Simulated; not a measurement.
# Magnetic order in a calculation of FeAg₂SnS₄

FeAg₂SnS₄ in the tetragonal space group I4̄2m. Collinear spins, PBEsol. Red arrows stand for moments up, blue ones for moments down; the arrows' direction in space is only a way to draw them. Other atoms are drawn small. Thin lines mark a cell that repeats in the calculation.

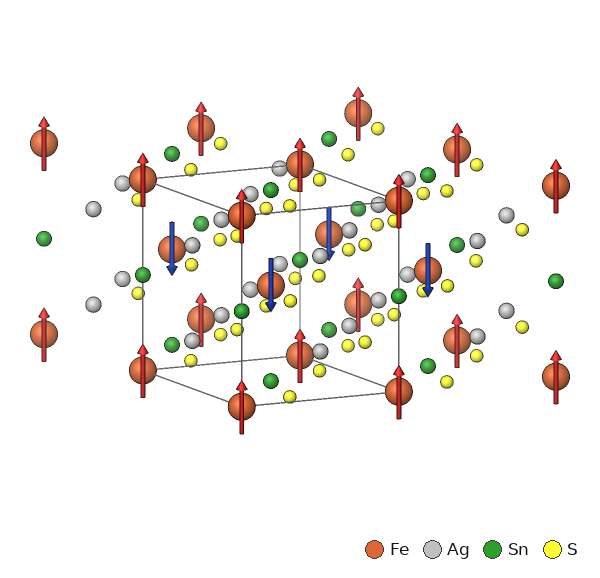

The Fe atoms carry 3.27 μB each, as the program attributes them to the atoms. Counted once each, as many moments point up as down, so the order is antiferromagnetic; the picture shows some atoms more than once. Seen from any one Fe atom, all four Fe at 5.74 Å are antiparallel; of the 8 Fe at 6.82 Å, 4 are parallel and 4 antiparallel. One run doesn't tell whether another order has a lower energy.

The run (SCF, PBEsol, spin-polarised, FeAg2SnS4, 16 atoms, k-mesh 8×8×4, cutoff 420 eV) took 1.7 min on 4 threads of Arm Neoverse V2, shared host.
